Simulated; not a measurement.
# GaMe2(NH2) (C2H8GaN): one molecule under many settings

Aim: run GaMe2(NH2) (C2H8GaN) under a spread of inputs, and see what each costs and gives.

Method: the settings change from run to run; program: unnamed code, Gaussian basis.

**1. The molecule**

The geometry comes from an earlier relaxation with r2SCAN-D4/def2-SVP; it is a stationary point, not always the lowest conformer.

12 atoms, charge 0, spin multiplicity 1.

Atoms are counted from 1 here; the program's logs count them from 0.

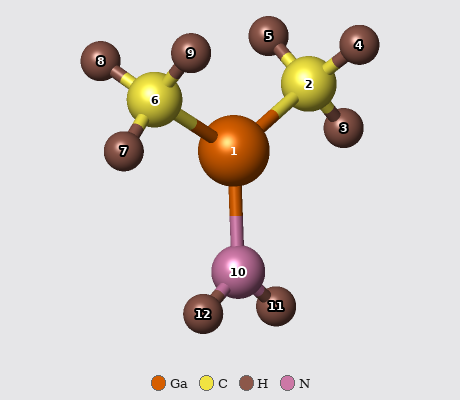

The geometry (gallium orange, carbon yellow, hydrogen brown, nitrogen pink); atoms are numbered from 1 in the order of the file.

**2. B2GP-PLYP/def2-mTZVP**

This run has multiplicity 3, the search for lower states set to off.

Contents of in.yaml:

```yaml
crystal:
  periodic: [false, false, false]
  atoms:
    - {symbol: Ga, position_ang: [-0.068844, -0.118202, 0.000522]}
    - {symbol: C, position_ang: [1.892181, -0.231469, -0.007588]}
    - {symbol: H, position_ang: [2.246127, -1.271869, -0.075879]}
    - {symbol: H, position_ang: [2.307910, 0.211341, 0.913066]}
    - {symbol: H, position_ang: [2.315825, 0.333757, -0.854096]}
    - {symbol: C, position_ang: [-1.136158, 1.530914, 0.002678]}
    - {symbol: H, position_ang: [-2.214620, 1.325400, 0.087396]}
    - {symbol: H, position_ang: [-0.968703, 2.099355, -0.927681]}
    - {symbol: H, position_ang: [-0.843013, 2.189189, 0.837157]}
    - {symbol: N, position_ang: [-0.983975, -1.691090, 0.006593]}
    - {symbol: H, position_ang: [-0.550947, -2.608724, -0.000302]}
    - {symbol: H, position_ang: [-1.995793, -1.768601, 0.018126]}
basis:
  gaussian: {orbitals: def2-mTZVP}
magnetization: {spin_polarized: true, initial_magnetization: 2}
hamiltonian: {xc: {name: B2GP-PLYP}}
scf: {lower_state_search: off}
output: {forces: true}
```

Launch:

```console
$ dft run in.yaml --threads 4 --pin off --events-out ev --progress --plain --max-ram 3916MiB
```

The program printed, shortened:

```text
Functional definition: B2GP-PLYP
  name "B2GP-PLYP"
  cite "Karton, Tarnopolsky, Lamère, Schatz & Martin, J. Phys. Chem. A 112, 12868 (2008) doi:10.1021/jp801805p"
  cite "Becke, Phys. Rev. A 38, 3098 (1988) doi:10.1103/PhysRevA.38.3098"
  cite "Lee, Yang & Parr, Phys. Rev. B 37, 785 (1988) doi:10.1103/PhysRevB.37.785"
[...]
1124 factors; integrals over basis functions are off by at most 1.2e-3 eV
[...]
mean field -56042.30043147 eV, -2059.5165540208 hartree, gradient 6.0e-6 eV, S^2 2.016207; 0 other end points of the search recorded, 0 dependent functions left out
12 core orbitals not correlated: weight in the atoms' cores, before any rotation towards them, 1.000 or more for the frozen orbitals, at most 0.000 for the correlated occupied ones
reference -56042.30057310 eV, -2059.5165592256 hartree; 18, 16 occupied and 87, 89 virtual orbitals, 1124 factors
second order -19.39535569 eV of doubles, -0.00000000 eV of singles
[...]
Total energy: -56049.28290114 eV, -2059.7731550486 hartree
Atom 0 at    -0.068844    -0.118202     0.000522 Å, force     2.473379     4.252158    -0.023763 eV/Å
Atom 1 at     1.892181    -0.231469    -0.007588 Å, force     0.763640    -0.109272     0.099283 eV/Å
Atom 2 at     2.246127    -1.271869    -0.075879 Å, force     0.046022     0.379199     0.010323 eV/Å
Atom 3 at     2.307910     0.211341     0.913066 Å, force    -0.145353    -0.295192    -0.391874 eV/Å
Atom 4 at     2.315825     0.333757    -0.854096 Å, force    -0.201788    -0.348680     0.313918 eV/Å
Atom 5 at    -1.136158     1.530914     0.002678 Å, force    -0.474521     0.608241    -0.107955 eV/Å
Atom 6 at    -2.214620     1.325400     0.087396 Å, force     0.308480     0.228215    -0.015323 eV/Å
Atom 7 at    -0.968703     2.099355    -0.927681 Å, force    -0.180809    -0.266682     0.402489 eV/Å
Atom 8 at    -0.843013     2.189189     0.837157 Å, force    -0.207150    -0.353803    -0.306261 eV/Å
Atom 9 at    -0.983975    -1.691090     0.006593 Å, force    -2.250561    -3.857767     0.018244 eV/Å
Atom 10 at    -0.550947    -2.608724    -0.000302 Å, force     0.032116    -0.177574    -0.004510 eV/Å
Atom 11 at    -1.995793    -1.768601     0.018126 Å, force    -0.163454    -0.058843     0.005430 eV/Å
Dipole moment:    -0.627537    -1.078546     0.005816 e Å
Checks for a lower state left out: starts, cluster_reference, orbital_swaps, neighbouring_geometries, increment
```

Wall time 29 s (4 threads of Intel Xeon at 2.50GHz, shared host).

Largest force 4.919 eV/Å, dipole 5.99 D, ⟨S²⟩ 2.016.

**3. SVWN5/6-31G**

This run has atoms shaken by 0.03 Å.

Contents of in.yaml:

```yaml
crystal:
  periodic: [false, false, false]
  atoms:
    - {symbol: Ga, position_ang: [-0.067622, -0.139596, 0.004106]}
    - {symbol: C, position_ang: [1.836463, -0.207642, -0.030780]}
    - {symbol: H, position_ang: [2.196957, -1.362860, -0.075710]}
    - {symbol: H, position_ang: [2.276759, 0.200464, 0.885685]}
    - {symbol: H, position_ang: [2.333637, 0.350700, -0.861294]}
    - {symbol: C, position_ang: [-1.142616, 1.548256, 0.018478]}
    - {symbol: H, position_ang: [-2.240107, 1.304922, 0.113198]}
    - {symbol: H, position_ang: [-0.935184, 2.094209, -0.943742]}
    - {symbol: H, position_ang: [-0.821598, 2.161756, 0.834359]}
    - {symbol: N, position_ang: [-1.004631, -1.738319, -0.003063]}
    - {symbol: H, position_ang: [-0.491402, -2.630998, 0.000849]}
    - {symbol: H, position_ang: [-2.001972, -1.781231, 0.029498]}
basis:
  gaussian: {orbitals: 6-31G}
hamiltonian: {xc: {name: SVWN5}}
```

The command is unchanged.

The program printed:

```text
Functional definition: SVWN5
  name "SVWN5"
  cite "Dirac, Proc. Camb. Phil. Soc. 26, 376 (1930) doi:10.1017/S0305004100016108"
  cite "Slater, Phys. Rev. 81, 385 (1951) doi:10.1103/PhysRev.81.385"
  cite "Vosko, Wilk & Nusair, Can. J. Phys. 58, 1200 (1980) doi:10.1139/p80-159"
  exchange = slater_x
  correlation = vwn5_c
895 factors; integrals over basis functions are off by at most 3.1e-4 eV
mean field evaluation 1: about -55926.6329 eV, gradient 9.9e1 eV
mean field evaluation 2: about -55871.2460 eV, gradient 1.6e2 eV
mean field evaluation 4: about -55947.1982 eV, gradient 1.2e1 eV
mean field evaluation 8: about -55947.5788 eV, gradient 1.8e-1 eV
mean field evaluation 16: about -55947.5789 eV, gradient 1.2e-5 eV
mean field -55947.57888636 eV, -2056.0356014427 hartree, gradient 1.2e-5 eV, S^2 0.000000; 0 other end points of the search recorded, 0 dependent functions left out
reference -55947.57893127 eV, -2056.0356030931 hartree; 29, 29 occupied and 43, 43 virtual orbitals, 895 factors
Total energy: -55947.57893127 eV, -2056.0356030931 hartree
```

Wall time 2 s (4 threads of Intel Xeon at 2.50GHz, shared host).

**4. PBE0/def2-SVPD**

This run has charge +1, multiplicity 2, restricted open-shell orbitals, coordinates scaled by 1.25, a point charge of 1.00 e beside it, D3(BJ) with three-body dispersion, relativity set to scalar, the search for lower states set to off.

Contents of in.yaml:

```yaml
crystal:
  periodic: [false, false, false]
  atoms:
    - {symbol: Ga, position_ang: [-0.086055, -0.147753, 0.000652]}
    - {symbol: C, position_ang: [2.365226, -0.289336, -0.009485]}
    - {symbol: H, position_ang: [2.807658, -1.589836, -0.094849]}
    - {symbol: H, position_ang: [2.884888, 0.264176, 1.141332]}
    - {symbol: H, position_ang: [2.894781, 0.417197, -1.067620]}
    - {symbol: C, position_ang: [-1.420197, 1.913642, 0.003347]}
    - {symbol: H, position_ang: [-2.768275, 1.656749, 0.109245]}
    - {symbol: H, position_ang: [-1.210879, 2.624194, -1.159601]}
    - {symbol: H, position_ang: [-1.053766, 2.736486, 1.046446]}
    - {symbol: N, position_ang: [-1.229969, -2.113862, 0.008241]}
    - {symbol: H, position_ang: [-0.688684, -3.260905, -0.000378]}
    - {symbol: H, position_ang: [-2.494741, -2.210751, 0.022657]}
basis:
  gaussian: {orbitals: def2-SVPD, point_charges: [{charge: 1.00, position_ang: [7.061, -0.195, 0.650]}]}
total_charge: 1
magnetization: {spin_polarized: false, initial_magnetization: 1}
hamiltonian: {xc: {name: PBE0}, dispersion: d3bjatm, pseudopotentials: {relativity: scalar}}
scf: {lower_state_search: off}
output: {forces: true}
```

Same command.

The program printed, shortened:

```text
Functional definition: PBE0
  name "PBE0"
  cite "Adamo & Barone, J. Chem. Phys. 110, 6158 (1999) doi:10.1063/1.478522"
  cite "Perdew, Burke & Ernzerhof, Phys. Rev. Lett. 77, 3865 (1996) doi:10.1103/PhysRevLett.77.3865"
  parent pbe
[...]
1612 factors; integrals over basis functions are off by at most 1.1e-3 eV
[...]
mean field -56444.53142395 eV, -2074.2982703526 hartree, gradient 6.8e-6 eV, S^2 0.750000; 0 other end points of the search recorded, 0 dependent functions left out
[...]
reference -56444.53147006 eV, -2074.2982720470 hartree; 29, 28 occupied and 133, 134 virtual orbitals, 1612 factors
Total energy: -56444.71349562 eV, -2074.3049613630 hartree
Relativity: scalar
Atom 0 at    -0.086055    -0.147753     0.000652 Å, force     0.841723     1.861175    -0.009861 eV/Å
Atom 1 at     2.365226    -0.289336    -0.009485 Å, force     2.664204    -0.333351     0.027199 eV/Å
[...]
Atom 4 at     2.894781     0.417197    -1.067620 Å, force    -1.995656    -2.284226     3.354902 eV/Å
Atom 5 at    -1.420197     1.913642     0.003347 Å, force    -1.729603     2.459818    -0.066372 eV/Å
Atom 6 at    -2.768275     1.656749     0.109245 Å, force     4.521488     0.633187    -0.338689 eV/Å
Atom 7 at    -1.210879     2.624194    -1.159601 Å, force    -0.504437    -2.607437     3.703870 eV/Å
Atom 8 at    -1.053766     2.736486     1.046446 Å, force    -0.997259    -2.982226    -3.307253 eV/Å
Atom 9 at    -1.229969    -2.113862     0.008241 Å, force    -2.024979    -3.668874     0.019110 eV/Å
Atom 10 at    -0.688684    -3.260905    -0.000378 Å, force    -2.385751     4.342827     0.032257 eV/Å
Atom 11 at    -2.494741    -2.210751     0.022657 Å, force     4.930652     0.131595    -0.059131 eV/Å
Dipole moment:    -1.001258    -0.734506    -0.028103 e Å
Checks for a lower state left out: stability, starts, cluster_reference, orbital_swaps, neighbouring_geometries, increment
```

Wall time 12 s (4 threads of Intel Xeon at 2.50GHz, shared host).

Largest force 4.955 eV/Å.

**5. wB97M-V/cc-pVDZ**

This run has relativity set to scalar.

Contents of in.yaml:

```yaml
crystal:
  periodic: [false, false, false]
  atoms:
    - {symbol: Ga, position_ang: [-0.068844, -0.118202, 0.000522]}
    - {symbol: C, position_ang: [1.892181, -0.231469, -0.007588]}
    - {symbol: H, position_ang: [2.246127, -1.271869, -0.075879]}
    - {symbol: H, position_ang: [2.307910, 0.211341, 0.913066]}
    - {symbol: H, position_ang: [2.315825, 0.333757, -0.854096]}
    - {symbol: C, position_ang: [-1.136158, 1.530914, 0.002678]}
    - {symbol: H, position_ang: [-2.214620, 1.325400, 0.087396]}
    - {symbol: H, position_ang: [-0.968703, 2.099355, -0.927681]}
    - {symbol: H, position_ang: [-0.843013, 2.189189, 0.837157]}
    - {symbol: N, position_ang: [-0.983975, -1.691090, 0.006593]}
    - {symbol: H, position_ang: [-0.550947, -2.608724, -0.000302]}
    - {symbol: H, position_ang: [-1.995793, -1.768601, 0.018126]}
basis:
  gaussian: {orbitals: cc-pVDZ}
hamiltonian: {xc: {name: wB97M-V}, pseudopotentials: {relativity: scalar}}
scf: {omitted_lower_state_checks: [starts]}
```

Same command.

The program printed, shortened:

```text
Functional definition: wB97M-V
  name "wB97M-V"
  cite "Mardirossian & Head-Gordon, J. Chem. Phys. 144, 214110 (2016) doi:10.1063/1.4952647"
  cite "Becke, J. Chem. Phys. 107, 8554 (1997) doi:10.1063/1.475007"
  cite "Vydrov & Van Voorhis, J. Chem. Phys. 133, 244103 (2010) doi:10.1063/1.3521275"
  # Of w^i u^j: cxij and so on, Table III.
[...]
  gx(w, u) = 1 - cx + cx01*u + cx10*w
  gss(w, u) = css00 + css04*u^4 + css10*w + css20*w^2 + css43*w^4*u^3
  gos(w, u) = cos00 + cos10*w + (cos20 + cos21*u)*w^2 + (cos60 + cos61*u)*w^6
[...]
      + integral(e_c_pw_mod_opposite_spin*gos(b97_w_opposite, b97_u_opposite)) + vv10(b, c)
[...]
1065 factors; integrals over basis functions are off by at most 1.4e-3 eV
349 factors; integrals over basis functions are off by at most 4.2e-6 eV
[...]
mean field -56478.09317755 eV, -2075.5316420485 hartree, gradient 5.1e-5 eV, S^2 0.000000; 0 other end points of the search recorded, 0 dependent functions left out
reference -56478.09322700 eV, -2075.5316438657 hartree; 29, 29 occupied and 80, 80 virtual orbitals, 1065 factors
Total energy: -56478.09322700 eV, -2075.5316438657 hartree
Relativity: scalar
Checks for a lower state left out: starts
```

It took 12 s on 4 threads of Intel Xeon at 2.50GHz, shared host.

**6. The runs in one table**

```csv
level,charge,multiplicity,geometry,functions,energy (eV),time
B2GP-PLYP/def2-mTZVP,0,3,relaxed,117,-56049.283,29 s
SVWN5/6-31G,0,1,shaken,72,-55947.579,2 s
PBE0/def2-SVPD,1,2,"scaled, point charge",162,-56444.713,12 s
wB97M-V/cc-pVDZ,0,1,relaxed,109,-56478.093,12 s
```

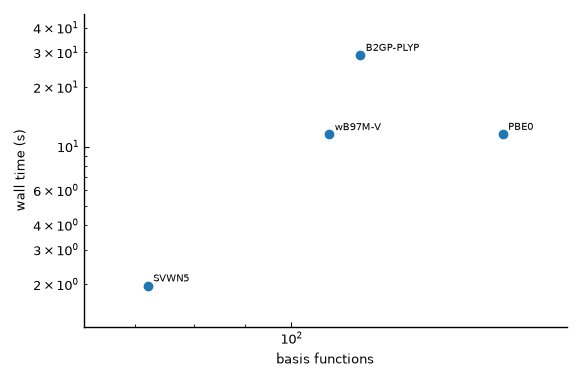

Wall time against the number of basis functions (shared host).

**7. Outcome**

| quantity | value |
| --- | --- |
| runs | 4 |
| quickest | SVWN5/6-31G, 2 s |
| slowest | B2GP-PLYP/def2-mTZVP, 29 s |

The runs differ in state or geometry as well as level, so their energies can't be set against each other. B2GP-PLYP/def2-mTZVP took 15 times as long as SVWN5/6-31G. The jobs differ in tasks and options as well as level.
